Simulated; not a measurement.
**Single-point calculation of SnSe₂**

- system: SnSe₂ (12 atoms in the cell)
- method: DFT PBE+D3(BJ), scalar-relativistic, plane waves, PAW, no spin polarisation

The structure derives from an entry of the Crystallography Open Database. It belongs to a series of runs on one base structure; here: the relaxed cell repeated 4 times.

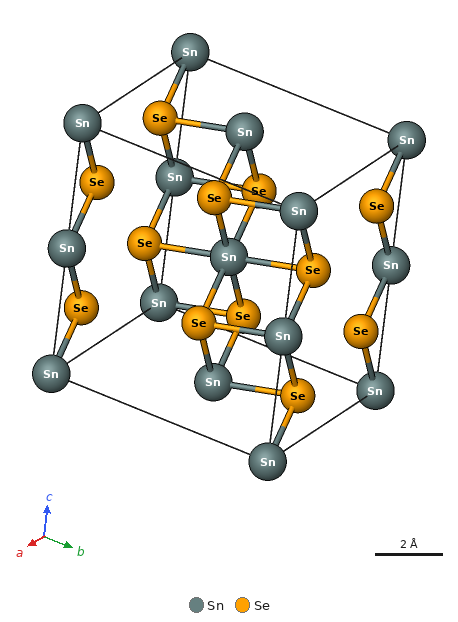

Fig. 1: The structure as given in the input (ball-and-stick view of the cell of the calculation, seen slightly off an axis). An atom can appear more than once, as a periodic image. Near neighbours in the periodic cell (some may lie outside the picture): Sn has 6 Se at 2.73 Å; Se has 3 Sn at 2.73 Å.

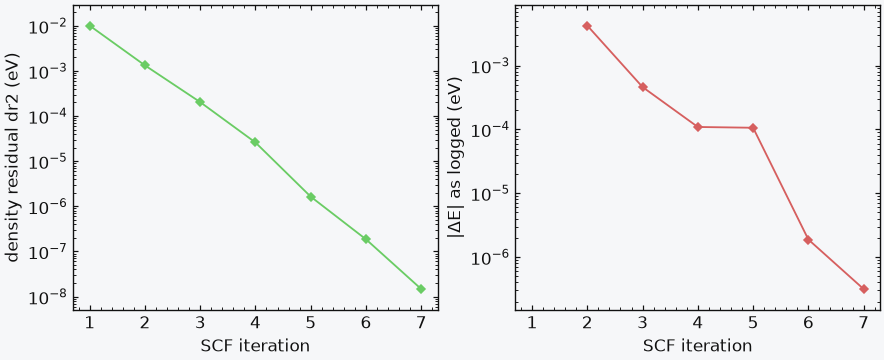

Fig. 2: Convergence of the self-consistent field: density residual dr2 and size of the energy change against the SCF iteration. The residual falls at every step.

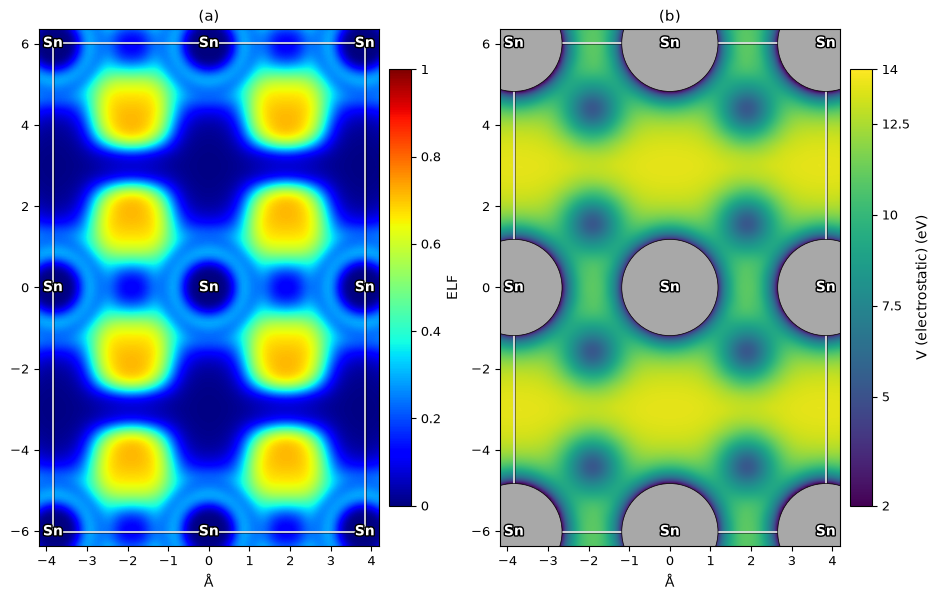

Fig. 3: (a) electron localisation function; (b) electrostatic potential energy of an electron on the (110) plane of the calculation cell. Grey discs, where drawn, cover atomic cores. Outside the cores the potential energy rises away from the atoms and is highest about 2.5 Å from the nearest atoms; outside the discs it spans about 11 eV, and its zero is arbitrary. In a PAW calculation such maps are meaningful between the atoms, not at the nuclei.

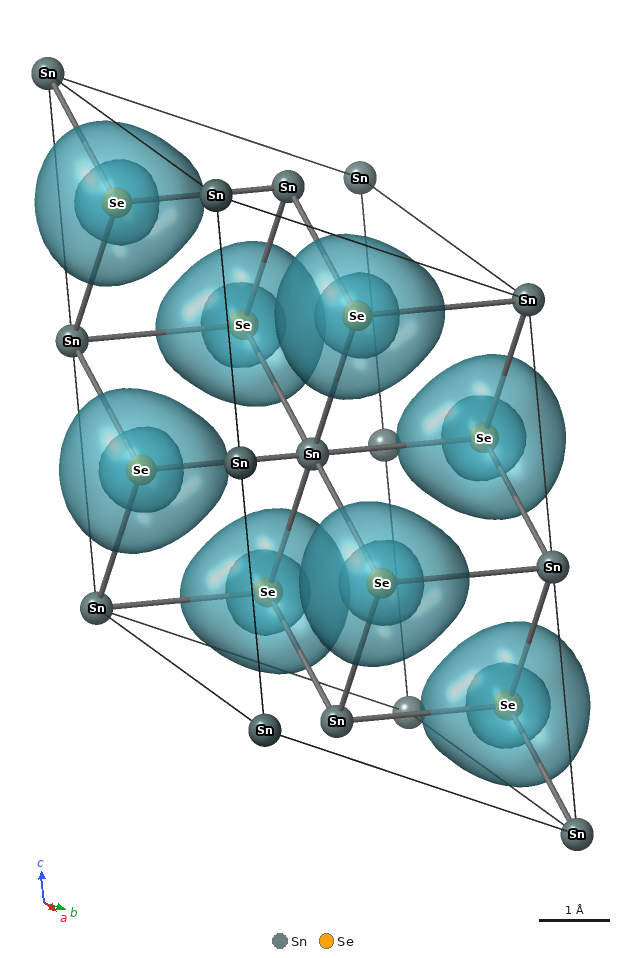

Fig. 4: Isosurface of the ELF at 0.7 (cyan), seen slightly off an axis. Core shells and regions of very low density are left out. Sticks mark near contacts. The outline is the calculation cell. Values along the shortest contacts: Sn–Se (2.73 Å): the ELF is about 0.60 at the midpoint.

The input that produced these results follows, with the program's output.

### The input
```yaml
crystal:
  lattice:
    - [-1.9195242978, -3.3247136102, -6.0116311105]
    - [-1.9195242978, -3.3247136102, 6.0116311105]
    - [-3.8390485956, 6.6494272204, 0.0]
  atoms:
    - { symbol: Sn, position: [0.5, 0.5, 0.0] }
    - { symbol: Sn, position: [0.5, 0.5, 0.5] }
    - { symbol: Sn, position: [0.0, 0.0, 0.0] }
    - { symbol: Sn, position: [0.0, 0.0, 0.5] }
    - { symbol: Se, position: [0.2007568353, 0.4659098313, 0.1666666667] }
    - { symbol: Se, position: [0.2007568353, 0.4659098313, 0.6666666667] }
    - { symbol: Se, position: [0.7007568353, 0.9659098313, 0.1666666667] }
    - { symbol: Se, position: [0.7007568353, 0.9659098313, 0.6666666667] }
    - { symbol: Se, position: [0.7992431647, 0.5340901687, 0.8333333333] }
    - { symbol: Se, position: [0.7992431647, 0.5340901687, 0.3333333333] }
    - { symbol: Se, position: [0.2992431647, 0.0340901687, 0.8333333333] }
    - { symbol: Se, position: [0.2992431647, 0.0340901687, 0.3333333333] }
basis:
  ecutwfc: 420
kpoints:
  mp_grid: { grid: [6, 6, 6] }
hamiltonian:
  xc: pbe
  dispersion: d3bj
scf:
  occupations: { method: gaussian, width: 0.03 }
output:
  forces: true
  stress: true
  eigenvalues: true
  write_density: true
  write_potential: true
  elf: true
  volumetric_format: npy
```

Command:
```bash
dft run input.yaml --threads 2 --pin off --max-ram 5120MiB --backend cpu --events-out ev --progress --plain --runs-dir out
```

### Output
```
Engine: dft, x86_64-unknown-linux-gnu
Pseudopotentials: kind: paw
Pseudopotential: Sn, paw, valence charge 14, recommended cutoff 420 eV (normal), Sn.paw
Pseudopotential: Se, paw, valence charge 16, recommended cutoff 420 eV (normal), Se.paw
Functional definition: PBE
  parameter kappa = 0.804
  parameter beta = 0.06672455060314922
  exchange = pbe_x(kappa = kappa, mu = beta*pi^2/3)
  correlation = pbe_c(beta = beta)
Crystal: 12 atoms, lattice volume = 306.924 Å³
Basis set: ecut = 420 eV, 5967 PW (Γ), exchange–correlation on 96×96×108 points (8 copies of the dense FFT grid, shifted against one another)
Bands: 111, of which v1, the nominal top of the filled ones, is band 92 counted from 1 (91 counted from 0)
Symmetry: 16 space group operations
Space group: P-3m1 (ITA 164), of the structure as read, at distance tolerance 6.7e-5 Å
k-points: 68 of 216
Non-local potential: Sn, projectors of the file, l = 0: 2, l = 1: 2, l = 2: 2, l = 3: 2
Non-local potential: Se, projectors of the file, l = 0: 2, l = 1: 2, l = 2: 3, l = 3: 1
PAW form: soft (Blöchl's): semilocal exchange-correlation on the pseudo side does not see the compensation charge
PAW one-centre angular grid: Sn, 590 points (default); XC on 64 Gauss nodes
PAW one-centre angular grid: Se, 590 points (default); XC on 64 Gauss nodes
Initial density: superposition of atomic densities (neutral atoms: chi_scale 0, normalization atom), corrected by the library's trained network
Initial wavefunctions: pseudopotential atomic-orbital guess
Functional: x = pbe(κ = 0.804, μ = 0.2195149727645171), c = pbe(β = 0.06672455060314922)
SCF iter   1: F=—  HF=-67857.695476 eV  |F-HF|=—  |Δ(HF+E_count)|=         —  Δρ=1.65e-3  dr2=1.01e-2  ethr=1.77e-3  ⟨swp⟩=6.0  Hψ=27894  notcnv=0  defer=62
preconditioner: auto → Resta (q_TF=auto, 2.505 Å⁻¹)  ε∞=2.9  [insulator: Δε(μ)=0.368 eV  Ē_g=15.881 eV  σ=0.030 eV  W_gap=1.00  n_scr=74 (ndim 8)  ℏωp=21.6 eV  f_vac=0.045  D(μ)=0.00/eV (n_scr^D=0)  ε∞_Penn≈2.9]
SCF iter   2: F=—  HF=-67857.691251 eV  |F-HF|=—  |Δ(HF+E_count)|=   4.22e-3  Δρ=7.61e-4  dr2=1.33e-3  ethr=5.48e-6  ⟨swp⟩=2.0  Hψ=15182  notcnv=0  defer=814
SCF iter   3: F=—  HF=-67857.691711 eV  |F-HF|=—  |Δ(HF+E_count)|=   4.60e-4  Δρ=3.23e-4  dr2=2.04e-4  ethr=7.24e-7  ⟨swp⟩=2.0  Hψ=12785  notcnv=0  defer=814
SCF iter   4: F=—  HF=-67857.691820 eV  |F-HF|=—  |Δ(HF+E_count)|=   1.09e-4  Δρ=1.08e-4  dr2=2.60e-5  ethr=1.11e-7  ⟨swp⟩=3.0  Hψ=11485  notcnv=0  defer=814
SCF iter   5: F=—  HF=-67857.691713 eV  |F-HF|=—  |Δ(HF+E_count)|=   1.06e-4  Δρ=2.07e-5  dr2=1.64e-6  ethr=1.41e-8  ⟨swp⟩=2.0  Hψ=8705  notcnv=0  defer=814
SCF iter   6: F=—  HF=-67857.691715 eV  |F-HF|=—  |Δ(HF+E_count)|=   1.88e-6  Δρ=6.67e-6  dr2=1.86e-7  ethr=8.92e-10  ⟨swp⟩=2.0  Hψ=10065  notcnv=0  defer=814
SCF iter   7: F=-67857.691716 eV  HF=-67857.691716 eV  |F-HF|=2.61e-8  |Δ(HF+E_count)|=   3.15e-7  Δρ=2.19e-6  dr2=1.47e-8  ethr=5.43e-11  ⟨swp⟩=14.0  Hψ=58357  notcnv=0
SCF 1 converged in 7 iterations: F = -67857.691716 eV  dr2 = 1.47e-8
  greatest PAW one-centre occupation: 1.000 electrons in one spin orbital (limit 2), on the Se atom at site 11 (counted from 0), in its partial waves of l = 2
SCF converged after 7 iterations
Free energy (F): -67857.691716 eV
Harris-Foulkes:  -67857.691716 eV  (|F-HF|=2.61e-8)
Internal energy: -67857.691716 eV  (E = F + TS)
E sigma→0 (E₀):  -67857.691716 eV
Fermi energy:    8.585008 eV
--- Per-component energies (eV) ---
  E_band       = -3407.774566
  E_kinetic    = 1697.650381
  E_local      = -23446.372593  (includes V_loc(G=0)·N_el)
  E_nonlocal   = -4889.394585
  E_hartree    = 12046.948314
  E_xc         = -2358.884709
  E_vxc        = -1164.676492  (∫ρ·V_xc dr)
  E_paw        = -31854.403901  (= ΣΔE_a)
  E_vpaw       = 301.128008  (= ΣTr[D̂ρ^β])
  E_aug_tail   = -0.004813  (compensation charges beyond the density's cutoff)
  E_ewald      = -19048.861641
  E_disp       = -4.368169  (pairwise vdW)
  E_smearing   = -0.000000  (= −TS)
  E_closure    = -0.000000  (closes the sum)
  Σ components = -67857.691716   (vs F -67857.691716, Δ=0.00e0)
--- Forces (eV/Å), atoms counted from 1 ---
  atom   1  Sn    -0.00000000     0.00000000    -0.00000000
  atom   2  Sn     0.00000000    -0.00000000    -0.00000000
  atom   3  Sn     0.00000000     0.00000000     0.00000000
  atom   4  Sn    -0.00000000    -0.00000000     0.00000000
  atom   5  Se    -0.00015078     0.00008705     0.00012027
  atom   6  Se    -0.00015078     0.00008705     0.00012027
  atom   7  Se    -0.00015078     0.00008705     0.00012027
  atom   8  Se    -0.00015078     0.00008705     0.00012027
  atom   9  Se     0.00015078    -0.00008705    -0.00012027
  atom  10  Se     0.00015078    -0.00008705    -0.00012027
  atom  11  Se     0.00015078    -0.00008705    -0.00012027
  atom  12  Se     0.00015078    -0.00008705    -0.00012027
  max |Σ_I F_I| component: 5.20e-18 eV/Å
--- Stress (GPa, compression-positive) ---
        0.016150       0.001047      -0.000408
        0.001047       0.017358       0.000236
       -0.000408       0.000236      -0.015638
  P = ⅓ Tr σ = 0.0060 GPa (0.060 kbar)
--- Band table (eV; the first three rows and the last of 68) ---
  k-point 0: bands = ["-38.6023", "-38.6023", "-38.6023", "-38.6022", "-38.6022", "-38.6022", "-38.6022", "-38.6022", "-38.6022", "-38.6022", "-38.6018", "-38.6018", "-38.6018", "-38.6017", "-38.6017", "-38.6017", "-38.5823", "-38.5822", "-38.5822", "-38.5822", "-38.5820", "-38.5820", "-38.5820", "-38.5820", "-38.5819", "-38.5819", "-38.5817", "-38.5816", "-38.5816", "-38.5814", "-38.5814", "-38.5814", "-38.5739", "-38.5737", "-38.5736", "-38.5735", "-38.5735", "-38.5735", "-38.5735", "-38.5735", "-13.0507", "-13.0507", "-13.0504", "-13.0029", "-13.0029", "-12.9817", "-12.9817", "-12.9816", "-12.9804", "-12.9804", "-12.9803", "-12.9695", "-12.9581", "-12.9581", "-12.9397", "-12.9397", "-12.9397", "-12.9375", "-12.9374", "-12.9374", "-5.5466", "-4.0061", "-3.8487", "-3.8487", "-3.8484", "-3.6116", "-3.6116", "-3.4817", "1.0377", "1.0377", "1.2157", "1.9005", "3.3757", "3.3757", "4.0370", "5.1531", "5.7289", "6.0158", "6.0158", "6.3327", "6.3327", "6.7135", "7.2895", "7.2895", "7.4028", "7.4028", "7.6732", "7.6732", "7.8388", "7.8389", "8.0121", "8.2682", "8.9992", "8.9992", "9.0992", "9.5028", "11.3170", "11.8962", "12.2941", "12.2941", "12.8803", "12.8803", "12.9202", "12.9202", "13.2895", "13.4041", "14.1282", "14.1282", "14.3564", "14.3564", "15.2176"]
  k-point 1: bands = ["-38.6023", "-38.6023", "-38.6023", "-38.6022", "-38.6022", "-38.6022", "-38.6022", "-38.6022", "-38.6022", "-38.6022", "-38.6018", "-38.6018", "-38.6018", "-38.6017", "-38.6017", "-38.6017", "-38.5823", "-38.5822", "-38.5822", "-38.5822", "-38.5821", "-38.5821", "-38.5820", "-38.5820", "-38.5819", "-38.5819", "-38.5817", "-38.5817", "-38.5817", "-38.5815", "-38.5814", "-38.5814", "-38.5739", "-38.5737", "-38.5736", "-38.5735", "-38.5735", "-38.5735", "-38.5735", "-38.5735", "-13.0469", "-13.0469", "-13.0469", "-13.0055", "-13.0004", "-12.9847", "-12.9847", "-12.9819", "-12.9791", "-12.9783", "-12.9783", "-12.9678", "-12.9599", "-12.9580", "-12.9424", "-12.9424", "-12.9422", "-12.9397", "-12.9378", "-12.9378", "-5.4804", "-4.2101", "-3.8676", "-3.8676", "-3.8076", "-3.5980", "-3.5980", "-3.4312", "1.0980", "1.0980", "1.3644", "1.9282", "3.4818", "3.4818", "4.1129", "5.1129", "5.5637", "5.5637", "5.8061", "6.0607", "6.0607", "6.7981", "6.9929", "7.3139", "7.4653", "7.5021", "7.5021", "7.5618", "7.5618", "8.0368", "8.0598", "8.3652", "9.2641", "9.2641", "9.5673", "9.7571", "11.6994", "11.9529", "12.4158", "12.4158", "12.6190", "12.9868", "13.1783", "13.1783", "13.3182", "13.5149", "13.9251", "13.9251", "14.4859", "14.4859", "15.0473"]
  k-point 2: bands = ["-38.6023", "-38.6023", "-38.6022", "-38.6022", "-38.6022", "-38.6022", "-38.6022", "-38.6021", "-38.6021", "-38.6021", "-38.6019", "-38.6019", "-38.6019", "-38.6018", "-38.6018", "-38.6018", "-38.5822", "-38.5822", "-38.5822", "-38.5822", "-38.5821", "-38.5821", "-38.5820", "-38.5820", "-38.5819", "-38.5819", "-38.5817", "-38.5817", "-38.5817", "-38.5815", "-38.5814", "-38.5814", "-38.5738", "-38.5737", "-38.5736", "-38.5736", "-38.5735", "-38.5735", "-38.5735", "-38.5735", "-13.0375", "-13.0374", "-13.0374", "-13.0132", "-12.9940", "-12.9924", "-12.9924", "-12.9832", "-12.9758", "-12.9728", "-12.9728", "-12.9658", "-12.9610", "-12.9572", "-12.9497", "-12.9497", "-12.9482", "-12.9457", "-12.9379", "-12.9379", "-5.2863", "-4.5964", "-3.9001", "-3.9001", "-3.6969", "-3.5760", "-3.5760", "-3.4422", "1.2305", "1.2305", "1.7007", "1.9804", "3.7625", "3.7625", "4.2882", "4.9115", "4.9115", "5.3106", "5.5687", "5.5687", "5.6410", "6.0317", "6.6750", "6.8345", "7.5528", "7.6417", "7.6417", "7.7424", "7.7424", "8.0998", "8.1772", "8.3076", "9.7829", "9.9293", "9.9293", "10.3826", "11.9378", "12.0695", "12.6157", "12.6157", "12.8920", "13.2144", "13.3742", "13.3964", "13.3964", "13.7571", "13.7571", "13.8177", "14.6137", "15.0608", "15.0608"]
  k-point 67: bands = ["-38.6023", "-38.6023", "-38.6022", "-38.6022", "-38.6022", "-38.6022", "-38.6021", "-38.6021", "-38.6020", "-38.6020", "-38.6020", "-38.6020", "-38.6019", "-38.6019", "-38.6018", "-38.6018", "-38.5824", "-38.5824", "-38.5820", "-38.5820", "-38.5820", "-38.5820", "-38.5820", "-38.5820", "-38.5818", "-38.5818", "-38.5818", "-38.5818", "-38.5817", "-38.5817", "-38.5814", "-38.5814", "-38.5737", "-38.5737", "-38.5736", "-38.5736", "-38.5736", "-38.5736", "-38.5735", "-38.5735", "-13.0308", "-13.0308", "-13.0251", "-13.0251", "-12.9979", "-12.9979", "-12.9872", "-12.9872", "-12.9709", "-12.9709", "-12.9681", "-12.9681", "-12.9553", "-12.9553", "-12.9541", "-12.9541", "-12.9535", "-12.9535", "-12.9381", "-12.9381", "-4.7068", "-4.7068", "-4.0919", "-4.0919", "-3.9786", "-3.9786", "-3.3824", "-3.3824", "1.2854", "1.2854", "2.2475", "2.2475", "4.4358", "4.4358", "4.7714", "4.7714", "4.9947", "4.9947", "5.9373", "5.9373", "6.2338", "6.2338", "6.4160", "6.4160", "6.6381", "6.6381", "6.8678", "6.8678", "7.2360", "7.2360", "7.7240", "7.7240", "9.5168", "9.5168", "9.7016", "9.7016", "12.7430", "12.7430", "13.7495", "13.7495", "13.9281", "13.9281", "14.0387", "14.0387", "14.1894", "14.1894", "14.5258", "14.5258", "14.8363", "14.8363", "15.0298"]
```

### Results in brief

```json
{"quantity": "outcome", "value": "converged"}
{"quantity": "space group (tolerance 0.01 Å)", "value": "P-3m1 (164)"}
{"quantity": "electrons treated", "value": "184"}
{"quantity": "free energy", "value": "−67857.6917 eV"}
{"quantity": "Fermi energy", "value": "8.585 eV"}
{"quantity": "gap on the k-point mesh", "value": "0.35 eV"}
{"quantity": "pressure", "value": "0.01 GPa"}
{"quantity": "largest force (length of the vector)", "value": "under 0.001 eV/Å"}
{"quantity": "hardware", "value": "2 threads of Intel Xeon @ 2.50GHz (Skylake/Cascade Lake), 189 GiB of memory available, shared host"}
{"quantity": "wall time", "value": "2.5 min (CPU time 4.8 min)"}
{"quantity": "peak memory", "value": "1.7 GiB"}
```
